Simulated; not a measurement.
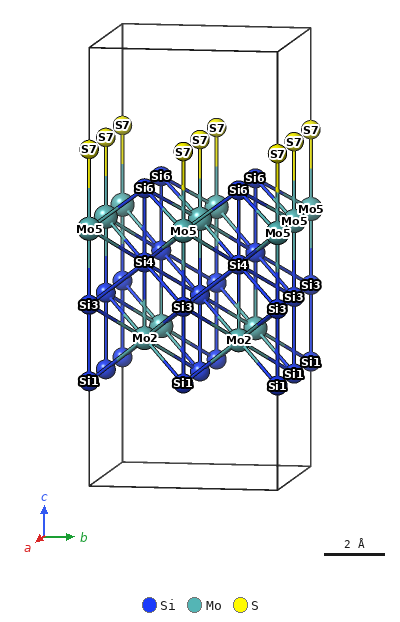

The input geometry (ball-and-stick view of the 2 × 2 repeat of the cell, with the vacuum cut short, seen slightly off an axis; atoms are numbered from 1 in the order of the input). An atom can appear more than once, as a periodic image.

## Mo2Si4S: geometry relaxation (part 1 of 2)

The run: geometry relaxation of Mo2Si4S (slab, 7 atoms in the cell). Method and program: DFT PBE, scalar-relativistic, plane waves, PAW, PAW set soft_1, no spin polarisation.

The structure derives from an entry of the Crystallography Open Database. The input holds or restrains some coordinates. Forces given for the steps count only the free coordinates. Figures and captions count atoms from 1; the log counts them from 0 in places.

Input file:
```yaml
crystal:
  lattice:
    - [3.2169717406, 0.0, 0.0]
    - [0.0, 3.2169717406, 0.0]
    - [0.0, 0.0, 21.8787970309]
  atoms:
    - { symbol: Si, position: [0.0, 0.0, 0.1828254083] }
    - { symbol: Mo, position: [0.5, 0.5, 0.2421667771] }
    - { symbol: Si, position: [0.0, 0.0, 0.301508146] }
    - { symbol: Si, position: [0.5, 0.5, 0.359365994] }
    - { symbol: Mo, position: [0.0, 0.0, 0.4192862009] }
    - { symbol: Si, position: [0.5, 0.5, 0.4743769512] }
    - { symbol: S, position: [1.0, 1.0, 0.5422646568] }
basis:
  ecutwfc: 420
kpoints:
  mp_grid: { grid: [8, 8, 1] }
hamiltonian:
  xc: pbe
  pseudopotentials: { kind: paw, paw: { folder: soft_1 } }
scf:
  occupations: { method: gaussian, width: 0.1 }
output:
  forces: true
  eigenvalues: true
  write_density: true
  write_potential: true
  elf: true
  volumetric_format: npy
relax:
  adjacent_minimum: "off"
  f_tol: 0.025
  max_steps: 16
  constraints: [{ sites: [0, 1, 2, 3, 4, 5] }, { sites: [6], fix: xy }]
efield:
  axis: 3
  dipole_correction: true
  ramp_width: 0.04
```

Run as:
```bash
dft run input.yaml --threads 1 --pin off --max-ram 3072MiB --backend cpu --events-out ev --progress --plain --runs-dir out
```

The program's output:
```
Engine: dft, aarch64-unknown-linux-gnu
Pseudopotentials: kind: paw
Pseudopotential: Si, paw, valence charge 4, recommended cutoff 420 eV (normal), [file]
Pseudopotential: Mo, paw, valence charge 14, recommended cutoff 420 eV (normal), [file]
Pseudopotential: S, paw, valence charge 6, recommended cutoff 420 eV (normal), [file]
Functional definition: PBE
  parameter kappa = 0.804
  parameter beta = 0.06672455060314922
  exchange = pbe_x(kappa = kappa, mu = beta*pi^2/3)
  correlation = pbe_c(beta = beta)
Crystal: 7 atoms, lattice volume = 226.422 Å³
Basis set: ecut = 420 eV, 4441 PW (Γ), exchange–correlation on 48×48×300 points (8 copies of the dense FFT grid, shifted against one another)
Bands: 32, of which v1, the nominal top of the filled ones, is band 25 counted from 1 (24 counted from 0)
Symmetry: 8 space group operations
Space group: P4mm (ITA 99), of the structure as read, at distance tolerance 6.1e-5 Å
k-points: 15 of 64
Non-local potential: Si, projectors of the file, l = 0: 2, l = 1: 2, l = 2: 1
Non-local potential: Mo, projectors of the file, l = 0: 3, l = 1: 2, l = 2: 2, l = 3: 1
Non-local potential: S, projectors of the file, l = 0: 2, l = 1: 2, l = 2: 1
PAW form: soft (Blöchl's): semilocal exchange-correlation on the pseudo side does not see the compensation charge
PAW one-centre angular grid: Si, 110 points (default); XC on 64 Gauss nodes
PAW one-centre angular grid: Mo, 590 points (default); XC on 64 Gauss nodes
PAW one-centre angular grid: S, 110 points (default); XC on 64 Gauss nodes
Initial density: superposition of atomic densities (neutral atoms: chi_scale 0, normalization atom)
Initial wavefunctions: pseudopotential atomic-orbital guess
Functional: x = pbe(κ = 0.804, μ = 0.2195149727645171), c = pbe(β = 0.06672455060314922)
SCF iter   1: F=—  HF=-13360.547253 eV  |F-HF|=—  |Δ(HF+E_count)|=         —  Δρ=4.75e-2  dr2=1.25e1  ethr=3.10e-3  p=0.000 e·Å  D=2.05e-7 V/Å  ΔV_dip=-0.00 eV  dr2_dipole=3.94e-2  V_vac-E_F(+/−)=6.52/6.52 eV  ⟨swp⟩=11.2  Hψ=3156  notcnv=0  defer=1
efield: sawtooth ramp at fractional position 0.8425 (placed from the atoms, in the widest stretch of the axis that holds none; the zero of the levels goes with the place), width 0.0400; the density the first Hamiltonian is built on has a dipole p = 0.000 e·Å; the dipole correction subtracts the counter field D = 2.05e-7 V/Å, which shifts the + side's vacuum level by -0.00 eV against the − side's; the planar-averaged density in the ramp window peaks in size at 2.5e-6 e/Å³
preconditioner: auto → LDOS  [insulator: Δε(μ)=0.157 eV  Ē_g=7.236 eV  σ=0.100 eV  W_gap=0.72  n_scr=34 (ndim 8)  ℏωp=14.4 eV  f_vac=0.477  D(μ)=0.74/eV (n_scr^D=4)  ε∞_Penn≈5.0  β→1.0]
SCF iter   2: F=—  HF=-13370.843824 eV  |F-HF|=—  |Δ(HF+E_count)|=    1.03e1  Δρ=1.05e-1  dr2=9.63e1  ethr=3.10e-3  p=0.089 e·Å  D=7.11e-2 V/Å  ΔV_dip=-1.56 eV  dr2_dipole=1.36e0  V_vac-E_F(+/−)=2.78/4.33 eV  ⟨swp⟩=5.1  Hψ=1431  notcnv=0  defer=27  recentre
SCF iter   3: F=—  HF=-13358.568237 eV  |F-HF|=—  |Δ(HF+E_count)|=    1.23e1  Δρ=1.98e-2  dr2=2.62e0  ethr=3.10e-3  p=0.005 e·Å  D=4.00e-3 V/Å  ΔV_dip=-0.09 eV  dr2_dipole=1.67e-1  V_vac-E_F(+/−)=5.66/5.75 eV  ⟨swp⟩=5.1  Hψ=1513  notcnv=0  defer=26
SCF iter   4: F=—  HF=-13358.189873 eV  |F-HF|=—  |Δ(HF+E_count)|=   3.78e-1  Δρ=4.59e-3  dr2=2.41e-1  ethr=3.10e-3  p=-0.034 e·Å  D=-2.71e-2 V/Å  ΔV_dip=0.59 eV  dr2_dipole=3.42e-2  V_vac-E_F(+/−)=5.49/4.90 eV  ⟨swp⟩=2.7  Hψ=823  notcnv=0  defer=25
SCF iter   5: F=—  HF=-13358.165555 eV  |F-HF|=—  |Δ(HF+E_count)|=   2.43e-2  Δρ=1.37e-3  dr2=1.11e-2  ethr=4.81e-4  p=-0.023 e·Å  D=-1.85e-2 V/Å  ΔV_dip=0.40 eV  dr2_dipole=4.19e-4  V_vac-E_F(+/−)=5.15/4.75 eV  ⟨swp⟩=2.3  Hψ=794  notcnv=0  defer=25
SCF iter   6: F=—  HF=-13358.166166 eV  |F-HF|=—  |Δ(HF+E_count)|=   6.11e-4  Δρ=7.27e-4  dr2=2.62e-3  ethr=2.21e-5  p=-0.031 e·Å  D=-2.47e-2 V/Å  ΔV_dip=0.54 eV  dr2_dipole=1.82e-4  V_vac-E_F(+/−)=5.20/4.66 eV  ⟨swp⟩=2.5  Hψ=784  notcnv=0  defer=25
SCF iter   7: F=—  HF=-13358.166185 eV  |F-HF|=—  |Δ(HF+E_count)|=   1.92e-5  Δρ=3.14e-4  dr2=5.53e-4  ethr=5.24e-6  p=-0.034 e·Å  D=-2.68e-2 V/Å  ΔV_dip=0.59 eV  dr2_dipole=3.06e-5  V_vac-E_F(+/−)=5.19/4.60 eV  ⟨swp⟩=2.2  Hψ=666  notcnv=0  defer=25
SCF iter   8: F=—  HF=-13358.166237 eV  |F-HF|=—  |Δ(HF+E_count)|=   5.17e-5  Δρ=1.05e-4  dr2=4.95e-5  ethr=1.11e-6  p=-0.035 e·Å  D=-2.83e-2 V/Å  ΔV_dip=0.62 eV  dr2_dipole=1.89e-6  V_vac-E_F(+/−)=5.18/4.56 eV  ⟨swp⟩=2.4  Hψ=690  notcnv=0  defer=25
SCF iter   9: F=-13358.166240 eV  HF=-13358.166243 eV  |F-HF|=3.20e-6  |Δ(HF+E_count)|=   6.86e-6  Δρ=4.01e-5  dr2=8.09e-6  ethr=3.12e-8  p=-0.037 e·Å  D=-2.92e-2 V/Å  ΔV_dip=0.64 eV  dr2_dipole=4.60e-11  V_vac-E_F(+/−)=5.18/4.54 eV  ⟨swp⟩=25.6  Hψ=6301  notcnv=0
SCF 1 converged in 9 iterations: F = -13358.166240 eV  dr2 = 8.09e-6
  greatest PAW one-centre occupation: 0.999 electrons in one spin orbital (limit 2), on the Mo atom at site 4 (counted from 0), in its partial waves of l = 0
relax step   1: F+E_penalty+E_count = -13358.16624023 eV  Δ(F+E_penalty+E_count) = +0.000e0 eV  max|allowed force component| = 1.668e0 eV/Å  Δτ_max = 0.0000 Å  (9 SCF iters, dr2 threshold 1.56e-5 eV, accepted)
Initial density: handed on by an earlier stage of this run
Initial wavefunctions: those handed on with the density
iter 1 solved again at ethr=1.30e-4 eV; its pass at ethr=3.10e-3 eV (dr2=6.48e-2 eV) is discarded
SCF iter   1: F=—  HF=-13358.349022 eV  |F-HF|=—  |Δ(HF+E_count)|=         —  Δρ=3.52e-3  dr2=6.99e-2  ethr=1.30e-4  p=-0.037 e·Å  D=-2.92e-2 V/Å  ΔV_dip=0.64 eV  dr2_dipole=2.23e-3  V_vac-E_F(+/−)=5.18/4.54 eV  ⟨swp⟩=1.9  Hψ=2147  notcnv=0  defer=26
efield: sawtooth ramp at fractional position 0.8425 (handed on by an earlier solve), width 0.0400; the density the first Hamiltonian is built on has a dipole p = -0.037 e·Å; the dipole correction subtracts the counter field D = -2.92e-2 V/Å, which shifts the + side's vacuum level by +0.64 eV against the − side's; the planar-averaged density in the ramp window peaks in size at 2.2e-6 e/Å³
preconditioner: auto → LDOS  [insulator: Δε(μ)=0.104 eV  Ē_g=7.048 eV  σ=0.100 eV  W_gap=0.52  n_scr=34 (ndim 8)  ℏωp=14.4 eV  f_vac=0.496  D(μ)=3.37/eV (n_scr^D=10)  ε∞_Penn≈5.2  β→1.0]
SCF iter   2: F=—  HF=-13358.345297 eV  |F-HF|=—  |Δ(HF+E_count)|=   3.73e-3  Δρ=1.70e-3  dr2=2.98e-2  ethr=1.30e-4  p=-0.023 e·Å  D=-1.87e-2 V/Å  ΔV_dip=0.41 eV  dr2_dipole=1.15e-3  V_vac-E_F(+/−)=4.93/4.53 eV  ⟨swp⟩=2.5  Hψ=781  notcnv=0  defer=26
SCF iter   3: F=—  HF=-13358.341825 eV  |F-HF|=—  |Δ(HF+E_count)|=   3.47e-3  Δρ=7.25e-4  dr2=4.95e-3  ethr=5.96e-5  p=-0.034 e·Å  D=-2.73e-2 V/Å  ΔV_dip=0.60 eV  dr2_dipole=6.96e-5  V_vac-E_F(+/−)=5.13/4.53 eV  ⟨swp⟩=2.2  Hψ=740  notcnv=0  defer=26
SCF iter   4: F=—  HF=-13358.340881 eV  |F-HF|=—  |Δ(HF+E_count)|=   9.44e-4  Δρ=1.66e-4  dr2=1.87e-4  ethr=9.91e-6  p=-0.032 e·Å  D=-2.59e-2 V/Å  ΔV_dip=0.57 eV  dr2_dipole=1.19e-5  V_vac-E_F(+/−)=5.09/4.53 eV  ⟨swp⟩=3.6  Hψ=969  notcnv=0  defer=26
SCF iter   5: F=-13358.340861 eV  HF=-13358.340868 eV  |F-HF|=7.82e-6  |Δ(HF+E_count)|=   1.23e-5  Δρ=4.28e-5  dr2=1.15e-5  ethr=2.00e-7  p=-0.032 e·Å  D=-2.57e-2 V/Å  ΔV_dip=0.56 eV  dr2_dipole=6.81e-8  V_vac-E_F(+/−)=5.09/4.53 eV  ⟨swp⟩=23.1  Hψ=5925  notcnv=0
SCF 2 converged in 5 iterations: F = -13358.340861 eV  dr2 = 1.15e-5
relax step   2: F+E_penalty+E_count = -13358.34086057 eV  Δ(F+E_penalty+E_count) = -1.746e-1 eV  max|allowed force component| = 2.331e-2 eV/Å  Δτ_max = 0.1950 Å  (5 SCF iters, dr2 threshold 1.00e-4 eV, accepted)
iter 1 solved again at ethr=2.33e-8 eV; its pass at ethr=3.10e-3 eV (dr2=1.16e-5 eV) is discarded
SCF iter   1: F=—  HF=-13358.340792 eV  |F-HF|=—  |Δ(HF+E_count)|=         —  Δρ=4.27e-5  dr2=1.16e-5  ethr=2.33e-8  p=-0.032 e·Å  D=-2.57e-2 V/Å  ΔV_dip=0.56 eV  dr2_dipole=8.83e-8  V_vac-E_F(+/−)=5.09/4.53 eV  ⟨swp⟩=1.0  Hψ=1320  notcnv=0
efield: sawtooth ramp at fractional position 0.8425 (handed on by an earlier solve), width 0.0400; the density the first Hamiltonian is built on has a dipole p = -0.032 e·Å; the dipole correction subtracts the counter field D = -2.57e-2 V/Å, which shifts the + side's vacuum level by +0.56 eV against the − side's; the planar-averaged density in the ramp window peaks in size at 2.1e-6 e/Å³
preconditioner: auto → LDOS  [insulator: Δε(μ)=0.099 eV  Ē_g=7.051 eV  σ=0.100 eV  W_gap=0.51  n_scr=34 (ndim 8)  ℏωp=14.4 eV  f_vac=0.496  D(μ)=3.55/eV (n_scr^D=10)  ε∞_Penn≈5.2  β→1.0]
SCF iter   2: F=—  HF=-13358.340869 eV  |F-HF|=—  |Δ(HF+E_count)|=   7.73e-5  Δρ=3.77e-5  dr2=1.04e-5  ethr=2.32e-8  p=-0.032 e·Å  D=-2.57e-2 V/Å  ΔV_dip=0.56 eV  dr2_dipole=7.09e-7  V_vac-E_F(+/−)=5.09/4.52 eV  ⟨swp⟩=2.0  Hψ=796  notcnv=0
SCF iter   3: F=—  HF=-13358.340868 eV  |F-HF|=—  |Δ(HF+E_count)|=   1.55e-6  Δρ=9.23e-6  dr2=5.36e-7  ethr=2.08e-8  p=-0.032 e·Å  D=-2.57e-2 V/Å  ΔV_dip=0.56 eV  dr2_dipole=2.88e-9  V_vac-E_F(+/−)=5.09/4.52 eV  ⟨swp⟩=2.1  Hψ=740  notcnv=0
SCF iter   4: F=-13358.340868 eV  HF=-13358.340868 eV  |F-HF|=1.68e-8  |Δ(HF+E_count)|=   1.02e-7  Δρ=3.24e-6  dr2=5.14e-8  ethr=2.00e-10  p=-0.032 e·Å  D=-2.57e-2 V/Å  ΔV_dip=0.56 eV  dr2_dipole=3.77e-9  V_vac-E_F(+/−)=5.09/4.52 eV  ⟨swp⟩=12.2  Hψ=4566  notcnv=0
SCF 3 converged in 4 iterations: F = -13358.340868 eV  dr2 = 5.14e-8
relax step   3: F+E_penalty+E_count = -13358.34086781 eV  Δ(F+E_penalty+E_count) = -7.233e-6 eV  max|allowed force component| = 2.420e-2 eV/Å  Δτ_max = 0.0000 Å  (4 SCF iters, accepted)
```

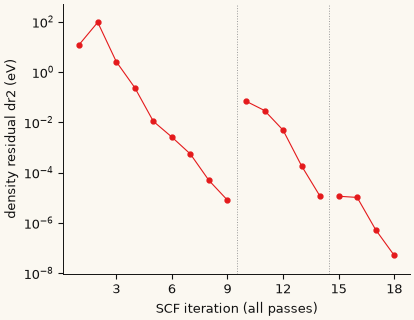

Convergence of the self-consistent field: density residual dr2 against the SCF iteration. The dotted lines part the SCF passes of the relaxation: geometry steps, rejected trials and re-solves on a re-selected basis. The passes take 9, 5 and 4 iterations.

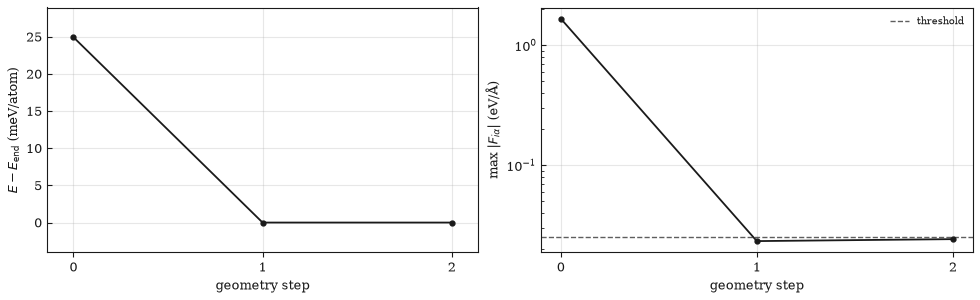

Progress of the restrained relaxation, step by step (the first geometry is step 0 here and step 1 in the log).

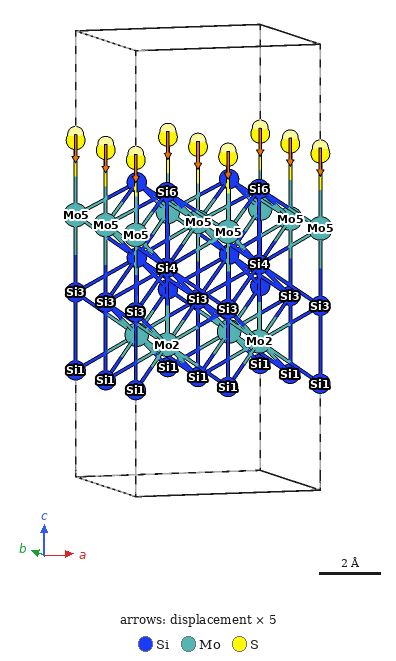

Start (faint) and end (solid) with the displacements as orange arrows, magnified 5 times (ball-and-stick view of the 2 × 2 repeat of the cell, with the vacuum cut short, seen slightly off an axis). The largest move is that of S7, 0.20 Å. Si and Mo stay in place. The cell stays as it was. Distances before and after: Mo5–S7 2.691 → 2.496 Å. The energy falls by 24.9 meV per atom in 2 geometry steps. The largest force component goes from 1.7 to 0.024 eV/Å. (Atoms are counted from 1 in the order of the input.)

The PBE relaxation behind this (7 atoms in its input) needed 69 s on one thread of Arm Neoverse N1, with a peak memory of 0.43 GiB. The host was shared, so the time is rough. The program was a development build.
